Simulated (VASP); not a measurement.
**Band-edge properties of TlBr**

Aim: the gap of TlBr, the masses at its band edges and their response to strain. The start is a cell from a database of measured crystal structures.

Program: VASP 6.6.1. Level of theory: PBE; plane waves and PAW (Tl_d, Br), in the first sound run; inputs show where later runs differ. Results are calculated unless marked as measured.

## (1) The structure

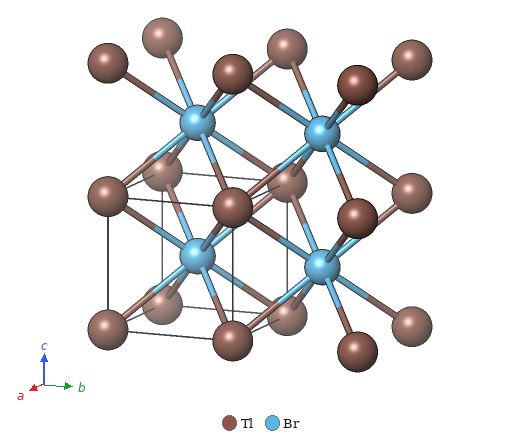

Start, viewed slightly off an axis; thallium brown, bromine blue. 1×2×2 cells are drawn. Some periodic images of atoms are drawn too.

## (2) Relaxation of the atoms

The cell is kept as given; the atoms are relaxed first, so that no residual force shifts the band edges.

INCAR reads:

```
SYSTEM = TlBr
PREC = Accurate
ENCUT = 400
EDIFF = 1E-06
NELM = 100
ISMEAR = 0
SIGMA = 0.02
LREAL = .FALSE.
ALGO = Normal
GGA = PE
NBANDS = 16
LORBIT = 11
LWAVE = .FALSE.
LCHARG = .FALSE.
KPAR = 4
IBRION = 2
NSW = 40
ISIF = 2
EDIFFG = -0.005
```

POSCAR reads:

```
TlBr
1.0
    3.9800000000      0.0000000000      0.0000000000
    0.0000000000      3.9800000000      0.0000000000
    0.0000000000      0.0000000000      3.9800000000
Tl Br
1 1
Direct
    0.0000000000      0.0000000000      0.0000000000
    0.5000000000      0.5000000000      0.5000000000
```

KPOINTS reads:

```
Automatic mesh
0
Gamma
8 8 8
0 0 0
```

PAW data sets: Tl_d and Br (PBE family, release 64).

The run is started by

```console
$ mpirun -np 4 vasp_std
```

Log:

```text
[banner, memory and clock lines left out]
running    4 mpi-ranks, on    1 nodes
 distrk:  each k-point on    1 cores,    4 groups
 distr:  one band on    1 cores,    1 groups

 POSCAR found type information on POSCAR TlBr
 POSCAR found :  2 types and       2 ions
 LDA part: xc-table for (Slater+PW92), standard interpolation
 POSCAR, INCAR and KPOINTS ok, starting setup
 FFT: planning ... GRIDC
 FFT: planning ... GRID_SOFT
 FFT: planning ... GRID
 WAVECAR not read
 entering main loop
       N       E                     dE             d eps       ncg     rms          rms(c)
DAV:   1     0.790715511606E+02    0.79072E+02   -0.85582E+03  1176   0.874E+02
DAV:   2    -0.315262528337E+01   -0.82224E+02   -0.80154E+02  1464   0.199E+02
DAV:   3    -0.578622140495E+01   -0.26336E+01   -0.26306E+01  1312   0.326E+01
DAV:   4    -0.579889568522E+01   -0.12674E-01   -0.12674E-01  1440   0.277E+00
DAV:   5    -0.579903360260E+01   -0.13792E-03   -0.13792E-03  1344   0.267E-01    0.279E+00
DAV:   6    -0.555708778050E+01    0.24195E+00   -0.38718E-01  1216   0.317E+00    0.163E+00
DAV:   7    -0.553197845236E+01    0.25109E-01   -0.12233E-01  1248   0.158E+00    0.868E-01
DAV:   8    -0.553268753723E+01   -0.70908E-03   -0.16482E-02  1280   0.851E-01    0.165E-01
DAV:   9    -0.553242279284E+01    0.26474E-03   -0.12543E-03  1296   0.197E-01    0.729E-02
DAV:  10    -0.553254980231E+01   -0.12701E-03   -0.27826E-04  1264   0.884E-02    0.213E-02
DAV:  11    -0.553254914539E+01    0.65692E-06   -0.29105E-05  1336   0.368E-02    0.627E-03
DAV:  12    -0.553254952242E+01   -0.37702E-06   -0.30829E-06  1304   0.883E-03
   1 F= -.55325495E+01 E0= -.55325495E+01  d E =-.553255E+01
 curvature:   0.00 expect dE= 0.000E+00 dE for cont linesearch  0.000E+00
 trial: gam= 0.00000 g(F)=  0.000E+00 g(S)=  0.000E+00 ort = 0.000E+00 (trialstep = 0.100E+01)
 search vector abs. value=  0.100E-09
 reached required accuracy - stopping structural energy minimisation
```

Elapsed: 12 s, on 4 MPI ranks of AMD EPYC 7R43, shared host; peak memory 0.53 GiB.

The logs omit lines about the potential files and the build; timing stands in the text.

OUTCAR, selected parts (step 2):

```text
ion  position               nearest neighbor table
   1  0.000  0.000  0.000-   2 3.45   2 3.45   2 3.45   2 3.45   2 3.45   2 3.45   2 3.45   2 3.45

  LATTYP: Found a simple cubic cell.
 ALAT       =     3.9800000000

 Subroutine GETGRP returns: Found 48 space group operations
 (whereof 48 operations were pure point group operations)

The static configuration has the point symmetry O_h .

 Found     35 irreducible k-points:

   k-points           NKPTS =     35   k-points in BZ     NKDIM =     35   number of bands    NBANDS=     16

   dimension x,y,z NGX =    28 NGY =   28 NGZ =   28
   dimension x,y,z NGXF=    56 NGYF=   56 NGZF=   56

   ENCUT  =  400.0 eV  29.40 Ry    5.42 a.u.   6.49  6.49  6.49*2*pi/ulx,y,z

   NELECT =      20.0000    total number of electrons

 k-points in reciprocal lattice and weights: Automatic mesh
   0.00000000  0.00000000  0.00000000       0.002
   0.12500000  0.00000000  0.00000000       0.012
   0.25000000  0.00000000  0.00000000       0.012
   0.37500000  0.00000000  0.00000000       0.012
   0.50000000  0.00000000  0.00000000       0.006
   0.12500000  0.12500000  0.00000000       0.023
   0.25000000  0.12500000  0.00000000       0.047
   0.37500000  0.12500000  0.00000000       0.047
   0.50000000  0.12500000  0.00000000       0.023
[...]
0.50000000  0.50000000  0.37500000       0.012
   0.50000000  0.50000000  0.50000000       0.002

 average (electrostatic) potential at core
       1 -85.8350       2 -61.9367

 E-fermi :   2.5263

 k-point     1 :       0.0000    0.0000    0.0000
  band No.  band energies     occupation
    ...
      6      -7.5448      2.00000
      7      -2.2664      2.00000
      8       1.0797      2.00000
      9       1.0797      2.00000
     10       1.0797      2.00000
     11       9.3975      0.00000
     12       9.3975      0.00000
     13       9.6120      0.00000
     14       9.6120      0.00000
     15       9.6120      0.00000
    ...

 k-point     2 :       0.1250    0.0000    0.0000
  band No.  band energies     occupation
    ...
      6      -7.5440      2.00000
      7      -2.4013      2.00000
      8       1.1463      2.00000
      9       1.1463      2.00000
     10       1.1655      2.00000
     11       8.1473      0.00000
     12       9.3933      0.00000
     13       9.3933      0.00000
     14       9.4944      0.00000
     15      10.4815      0.00000
    ...

 k-point     3 :       0.2500    0.0000    0.0000
  band No.  band energies     occupation
    ...
      6      -7.5420      2.00000
      7      -2.7204      2.00000
      8       1.3154      2.00000
      9       1.3154      2.00000
     10       1.4625      2.00000
     11       6.4647      0.00000
     12       8.8713      0.00000
     13       8.8713      0.00000
     14       9.7718      0.00000
     15      11.9487      0.00000
    ...

  Total        0.4517004      0.4517004      0.4517004     -0.0000000      0.0000000      0.0000000
  in kB       11.4792054     11.4792054     11.4792054     -0.0000000      0.0000000      0.0000000
  external PRESSURE =      11.4792054 kB  Pullay stress =       0.0000000 kB

  energy-cutoff  :      400.00
  volume of cell :       63.04
      direct lattice vectors                 reciprocal lattice vectors
     3.980000000  0.000000000  0.000000000     0.251256281  0.000000000  0.000000000
     0.000000000  3.980000000  0.000000000     0.000000000  0.251256281  0.000000000
     0.000000000  0.000000000  3.980000000     0.000000000  0.000000000  0.251256281

 POSITION                                       TOTAL-FORCE (eV/Angst)
 -----------------------------------------------------------------------------------
      0.00000      0.00000      0.00000         0.000000      0.000000      0.000000
      1.99000      1.99000      1.99000         0.000000      0.000000      0.000000
 -----------------------------------------------------------------------------------
    total drift:                               -0.000000      0.000000      0.000000

  FREE ENERGIE OF THE ION-ELECTRON SYSTEM (eV)
  ---------------------------------------------------
  free  energy   TOTEN  =        -5.5325495224 eV

  energy  without entropy=       -5.5325495224  energy(sigma->0) =       -5.53254952

 reached required accuracy - stopping structural energy minimisation

 total charge
# of ion       s       p       d       tot
------------------------------------------
    1        1.310   0.131   9.666  11.107
    2        1.615   3.228   0.007   4.850
--------------------------------------------------
tot          2.925   3.359   9.673  15.957

[... 3 further parts left out ...]
```

The gap is read on the k-mesh alone, so it is an upper bound where the band edges lie off the mesh. The run keeps the 48 symmetry operations of its start, so it cannot find a distortion of lower symmetry.

The forces vanish from the start, and no atom moves.

This step gave:

```yaml
scf_cycles: 12
electrons: 20
bands: 16
irreducible_k_points: 35
symmetry_operations: 48
free_energy_toten: -5.533 eV
fermi_energy: 2.526 eV
pressure: 1.148 GPa
metallic: no
valence_top_at_k: 0.5, 0, 0
conduction_bottom_at_k: 0.5, 0, 0
least_direct_gap_at_k: 0.5, 0, 0
gap_on_the_k_mesh: 1.861 eV
least_direct_gap_on_the_k_mesh: 1.861 eV
```

## (3) Bands on a dense mesh

A dense even mesh and a path are solved together, since either alone can miss a band edge.

INCAR: that of step 2 with these lines changed.

```diff
@@ -10,3 +10,3 @@
 GGA = PE
-NBANDS = 16
+NBANDS = 22
 LORBIT = 11
@@ -15,5 +15,2 @@
 KPAR = 4
-IBRION = 2
-NSW = 40
 ISIF = 2
-EDIFFG = -0.005
```

POSCAR is that of step 2.

KPOINTS reads:

```
Automatic mesh
0
Gamma
10 10 10
0 0 0
```

KPOINTS_OPT reads:

```
Line mode
24
Line-mode
Reciprocal
  0.00000000   0.00000000   0.00000000 GAMMA
  0.00000000   0.50000000   0.00000000 X

  0.00000000   0.50000000   0.00000000 X
  0.50000000   0.50000000   0.00000000 M

  0.50000000   0.50000000   0.00000000 M
  0.00000000   0.00000000   0.00000000 GAMMA

  0.00000000   0.00000000   0.00000000 GAMMA
  0.50000000   0.50000000   0.50000000 R

  0.50000000   0.50000000   0.50000000 R
  0.00000000   0.50000000   0.00000000 X

  0.50000000   0.50000000   0.00000000 M
  0.50000000   0.50000000   0.50000000 R
```

The run is started by

```console
$ mpirun -np 4 vasp_std
```

Log:

```text
[... set-up lines as in an earlier step ...]
 entering main loop
       N       E                     dE             d eps       ncg     rms          rms(c)
DAV:   1     0.888085228175E+02    0.88809E+02   -0.80686E+03  2544   0.633E+02
DAV:   2    -0.231721927538E+01   -0.91126E+02   -0.87375E+02  2988   0.176E+02
DAV:   3    -0.577765775687E+01   -0.34604E+01   -0.34456E+01  3032   0.288E+01
DAV:   4    -0.579880090715E+01   -0.21143E-01   -0.21141E-01  2782   0.272E+00
DAV:   5    -0.579905869301E+01   -0.25779E-03   -0.25778E-03  3026   0.296E-01    0.279E+00
DAV:   6    -0.555696861280E+01    0.24209E+00   -0.28523E-01  2674   0.231E+00    0.163E+00
DAV:   7    -0.553228926524E+01    0.24679E-01   -0.10541E-01  2878   0.118E+00    0.859E-01
DAV:   8    -0.553299047564E+01   -0.70121E-03   -0.16353E-02  2776   0.630E-01    0.194E-01
DAV:   9    -0.553248277128E+01    0.50770E-03   -0.16467E-03  2748   0.178E-01    0.684E-02
DAV:  10    -0.553259875288E+01   -0.11598E-03   -0.25092E-04  2866   0.611E-02    0.199E-02
DAV:  11    -0.553260262858E+01   -0.38757E-05   -0.16478E-05  2946   0.220E-02    0.634E-03
DAV:  12    -0.553260294606E+01   -0.31748E-06   -0.18616E-06  2736   0.529E-03
   1 F= -.55326029E+01 E0= -.55326029E+01  d E =-.688555E-16
 Start KPOINTS_OPT (optional k-point list driver)
k-point batch [1-56\144]
       N       E                     dE             ncg
DAV:   1    -0.212361857851E+03   -0.21734E+05     2584
DAV:   2    -0.522482556724E+04   -0.50125E+04     2982
DAV:   3    -0.540272377293E+04   -0.17790E+03     3000
DAV:   4    -0.540377667784E+04   -0.10529E+01     2800
DAV:   5    -0.540378963922E+04   -0.12961E-01     3138
DAV:   6    -0.540378990166E+04   -0.26244E-03     2822
DAV:   7    -0.540378990824E+04   -0.65815E-05     3002
DAV:   8    -0.540378990849E+04   -0.25033E-06     1906
[...]
k-point batch [113-144\144]
       N       E                     dE             ncg
DAV:   1     0.149385426604E+05   -0.18781E+05     1464
DAV:   2     0.120414125065E+05   -0.28971E+04     1738
DAV:   3     0.119467723799E+05   -0.94640E+02     1786
DAV:   4     0.119462299835E+05   -0.54240E+00     1636
DAV:   5     0.119462226860E+05   -0.72975E-02     1654
DAV:   6     0.119462225265E+05   -0.15955E-03     1644
DAV:   7     0.119462225226E+05   -0.38742E-05     1516
DAV:   8     0.119462225224E+05   -0.17054E-06     1256
```

The job ended after 50 s (4 MPI ranks; peak memory 0.72 GiB; 3.2 min of CPU time).

OUTCAR, selected parts (step 3):

```text
The static configuration has the point symmetry O_h .

 Found     56 irreducible k-points:

   k-points           NKPTS =     56   k-points in BZ     NKDIM =     56   number of bands    NBANDS=     22

   NELECT =      20.0000    total number of electrons

 E-fermi :   2.4858

 k-point     1 :       0.0000    0.0000    0.0000
  band No.  band energies     occupation
    ...
      6      -7.5448      2.00000
      7      -2.2664      2.00000
      8       1.0796      2.00000
      9       1.0796      2.00000
     10       1.0796      2.00000
     11       9.3974      0.00000
     12       9.3974      0.00000
     13       9.6120      0.00000
     14       9.6120      0.00000
     15       9.6120      0.00000
    ...

 k-point     2 :       0.1000    0.0000    0.0000
  band No.  band energies     occupation
    ...
      6      -7.5443      2.00000
      7      -2.3545      2.00000
      8       1.1228      2.00000
      9       1.1228      2.00000
     10       1.1334      2.00000
     11       8.4655      0.00000
     12       9.4597      0.00000
     13       9.4693      0.00000
     14       9.4693      0.00000
     15      10.2651      0.00000
    ...

  Total        0.4520993      0.4520993      0.4520993      0.0000000      0.0000000      0.0000000
  in kB       11.4893428     11.4893428     11.4893428      0.0000000      0.0000000      0.0000000
  external PRESSURE =      11.4893428 kB  Pullay stress =       0.0000000 kB

 POSITION                                       TOTAL-FORCE (eV/Angst)
 -----------------------------------------------------------------------------------
      0.00000      0.00000      0.00000         0.000000      0.000000      0.000000
      1.99000      1.99000      1.99000         0.000000      0.000000      0.000000
 -----------------------------------------------------------------------------------
    total drift:                                0.000000      0.000000      0.000000

  FREE ENERGIE OF THE ION-ELECTRON SYSTEM (eV)
  ---------------------------------------------------
  free  energy   TOTEN  =        -5.5326029461 eV

  energy  without entropy=       -5.5326029461  energy(sigma->0) =       -5.53260295

 total charge
# of ion       s       p       d       tot
------------------------------------------
    1        1.310   0.131   9.666  11.107
    2        1.615   3.228   0.007   4.849
--------------------------------------------------
tot          2.925   3.359   9.673  15.957

[... 6 parts as in an earlier step ...]

[... 6 further parts left out ...]
```

Numbers from this step:

```yaml
bands: 22
irreducible_k_points: 56
fermi_energy: 2.486 eV
pressure: 1.149 GPa
least_gap_on_mesh_and_path: 1.861 eV
least_direct_gap_on_mesh_and_path: 1.861 eV
```

Electronic bands along the path, in eV, zero at the valence-band top; v1 is the highest filled band, c1 the lowest empty one:

```tsv
point	v4	v3	v2	v1	c1	c2	c3	c4
Γ	-4.65	-1.30	-1.30	-1.30	7.02	7.02	7.23	7.23
X	-5.54	-0.80	-0.80	0.00	1.86	5.77	5.77	8.01
M	-3.75	-2.93	-2.93	-0.72	4.87	4.87	7.39	7.70
Γ	-4.65	-1.30	-1.30	-1.30	7.02	7.02	7.23	7.23
R	-2.75	-1.92	-1.92	-1.92	2.15	2.15	2.15	12.82
X	-5.54	-0.80	-0.80	0.00	1.86	5.77	5.77	8.01
jump to M	-3.75	-2.93	-2.93	-0.72	4.87	4.87	7.39	7.70
R	-2.75	-1.92	-1.92	-1.92	2.15	2.15	2.15	12.82
```

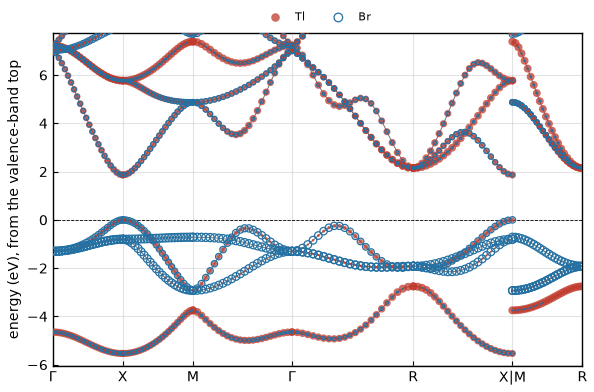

Electronic bands along the path; dots are coloured as in the legend, and their area grows with the weight.

The path shows a direct gap of 1.86 eV (valence top at X, conduction bottom at X).

## (4) Effective masses

Masses follow from the curvature at each edge; two step lengths test the parabola and the numerical noise.

INCAR reads:

```
SYSTEM = TlBr
PREC = Accurate
ENCUT = 400
EDIFF = 1E-08
NELM = 100
ISMEAR = 0
SIGMA = 0.02
LREAL = .FALSE.
ALGO = Normal
GGA = PE
NBANDS = 16
LORBIT = 11
LWAVE = .FALSE.
LCHARG = .FALSE.
KPAR = 4
```

POSCAR is that of step 3.

KPOINTS reads:

```
Automatic mesh
0
Gamma
8 8 8
0 0 0
```

KPOINTS_OPT reads:

```
points round the band edges
26
Reciprocal
  0.5000000000   0.0000000000   0.0000000000 1
  0.5000000000   0.0000000000   0.0000000000 1
  0.4949325066   0.0000000000   0.0000000000 1
  0.5050674934   0.0000000000   0.0000000000 1
  0.5000000000  -0.0050674934   0.0000000000 1
  0.5000000000   0.0050674934   0.0000000000 1
  0.5000000000   0.0000000000  -0.0050674934 1
  0.5000000000   0.0000000000   0.0050674934 1
  0.4809968998   0.0000000000   0.0000000000 1
  0.5190031002   0.0000000000   0.0000000000 1
  0.5000000000  -0.0190031002   0.0000000000 1
  0.5000000000   0.0190031002   0.0000000000 1
  0.5000000000   0.0000000000  -0.0190031002 1
  0.5000000000   0.0000000000   0.0190031002 1
  0.4949325066   0.0000000000   0.0000000000 1
  0.5050674934   0.0000000000   0.0000000000 1
  0.5000000000  -0.0050674934   0.0000000000 1
  0.5000000000   0.0050674934   0.0000000000 1
  0.5000000000   0.0000000000  -0.0050674934 1
  0.5000000000   0.0000000000   0.0050674934 1
  0.4809968998   0.0000000000   0.0000000000 1
  0.5190031002   0.0000000000   0.0000000000 1
  0.5000000000  -0.0190031002   0.0000000000 1
  0.5000000000   0.0190031002   0.0000000000 1
  0.5000000000   0.0000000000  -0.0190031002 1
  0.5000000000   0.0000000000   0.0190031002 1
```

The run is started by

```console
$ mpirun -np 4 vasp_std
```

Log:

```text
[... set-up lines as in an earlier step ...]
 entering main loop
       N       E                     dE             d eps       ncg     rms          rms(c)
[... 11 cycles as in an earlier step ...]
DAV:  12    -0.553254952246E+01   -0.37706E-06   -0.30833E-06  1336   0.883E-03    0.245E-03
DAV:  13    -0.553254955520E+01   -0.32742E-07   -0.20316E-07  1320   0.263E-03    0.903E-04
DAV:  14    -0.553254958768E+01   -0.32481E-07   -0.29458E-08  1360   0.967E-04    0.200E-04
DAV:  15    -0.553254960078E+01   -0.13096E-07   -0.10818E-09   720   0.167E-04    0.120E-04
DAV:  16    -0.553254960500E+01   -0.42226E-08   -0.18037E-10   688   0.859E-05
   1 F= -.55325496E+01 E0= -.55325496E+01  d E =-.195077E-26
 Start KPOINTS_OPT (optional k-point list driver)
k-point batch [1-26\26]
       N       E                     dE             ncg
DAV:   1     0.245906206987E+03   -0.11104E+05      888
DAV:   2    -0.200486152483E+04   -0.22508E+04     1008
DAV:   3    -0.207739977723E+04   -0.72538E+02     1136
DAV:   4    -0.207769940016E+04   -0.29962E+00     1128
DAV:   5    -0.207770256083E+04   -0.31607E-02     1184
DAV:   6    -0.207770262816E+04   -0.67321E-04     1152
DAV:   7    -0.207770262991E+04   -0.17537E-05     1216
DAV:   8    -0.207770262996E+04   -0.47996E-07     1208
DAV:   9    -0.207770262996E+04   -0.22283E-08     1040
```

Elapsed: 20 s, on 4 MPI ranks; peak memory 0.59 GiB.

OUTCAR, selected parts (step 4):

```text
The static configuration has the point symmetry O_h .

 Found     35 irreducible k-points:

   NELECT =      20.0000    total number of electrons

 E-fermi :   2.5261

 k-point     1 :       0.0000    0.0000    0.0000
  band No.  band energies     occupation
    ...
      6      -7.5446      2.00000
      7      -2.2663      2.00000
      8       1.0795      2.00000
      9       1.0795      2.00000
     10       1.0795      2.00000
     11       9.3976      0.00000
     12       9.3976      0.00000
     13       9.6120      0.00000
     14       9.6120      0.00000
     15       9.6120      0.00000
    ...

 k-point     2 :       0.1250    0.0000    0.0000
  band No.  band energies     occupation
    ...
      6      -7.5438      2.00000
      7      -2.4012      2.00000
      8       1.1461      2.00000
      9       1.1461      2.00000
     10       1.1654      2.00000
     11       8.1474      0.00000
     12       9.3933      0.00000
     13       9.3933      0.00000
     14       9.4945      0.00000
     15      10.4815      0.00000
    ...

  Total        0.4525500      0.4525500      0.4525500      0.0000000      0.0000000     -0.0000000
  in kB       11.5007960     11.5007960     11.5007960      0.0000000      0.0000000     -0.0000000
  external PRESSURE =      11.5007960 kB  Pullay stress =       0.0000000 kB

  FREE ENERGIE OF THE ION-ELECTRON SYSTEM (eV)
  ---------------------------------------------------
  free  energy   TOTEN  =        -5.5325496050 eV

  energy  without entropy=       -5.5325496050  energy(sigma->0) =       -5.53254960

 total charge
# of ion       s       p       d       tot
------------------------------------------
    1        1.311   0.131   9.666  11.107
    2        1.615   3.228   0.007   4.850
--------------------------------------------------
tot          2.925   3.359   9.673  15.957

[... 9 parts as in an earlier step ...]

[... 5 further parts left out ...]
```

This step gave:

- SCF cycles: 16
- bands: 16
- irreducible k-points: 35
- Fermi energy: 2.526 eV
- pressure: 1.150 GPa

Central differences; holes have negative curvature. Effective masses along the Cartesian axes:

```tsv
edge	band from the gap	direction	step (Å⁻¹)	mass (electron masses)
VBM	-1	x	0.008	-0.2569
VBM	-1	y	0.008	-0.4736
VBM	-1	z	0.008	-0.4736
VBM	-1	x	0.03	-0.2598
VBM	-1	y	0.03	-0.4739
VBM	-1	z	0.03	-0.4739
CBM	1	x	0.008	0.1614
CBM	1	y	0.008	0.2258
CBM	1	z	0.008	0.2258
CBM	1	x	0.03	0.1626
CBM	1	y	0.03	0.2271
CBM	1	z	0.03	0.2271
```

The run ends at a pressure of 1.15 GPa.

[end of part 1 of 6]

[Lines on the potential files, build, host, timing and source positions are cut from VASP's logs without a mark.]

[Logs are printed without paths, hosts, clocks, repeated set-up lines and the standing remarks that a program may print on its own settings, such as how far it seeks lower states.]

[Hosts, paths, dates, database ids (printed as entryN), source tags and the programs' standing remarks are cut or masked in the printed files.]

[In band tables of VASP the shares of atoms and orbitals are scaled to a sum of 1 inside the atoms' spheres.]
